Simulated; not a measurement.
# EuFe₂P₂ seen along its three axes

EuFe₂P₂, tetragonal, space group I4/mmm (No. 139); a = 3.755 Å and c = 9.835 Å. Cell and atoms were relaxed with LDA.

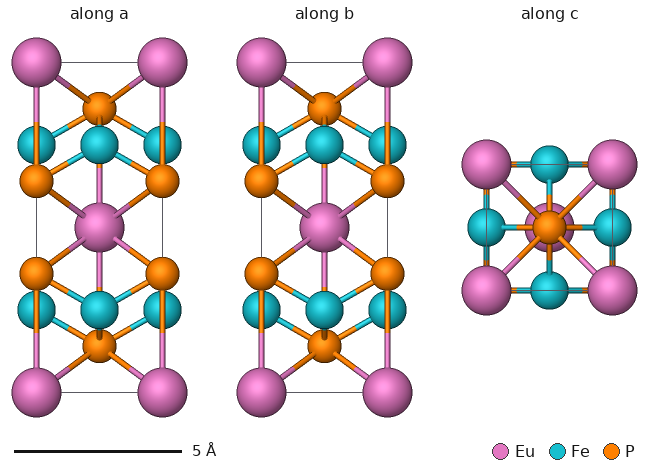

Down c the outline of the cell is a square, 3.75 Å on a side. The other two views show the cell's height c = 9.83 Å.

Atoms that lie behind one another merge in such a view: the 27 balls drawn show at 17 places down a, 17 places down b and 9 places down c.

Measured cost: 2.1 min on 8 threads of Arm Neoverse V1, shared host (cell relaxation, LDA, spin-polarised, EuFe2P2, 5 atoms, k-mesh 12×12×12, cutoff 420 eV).
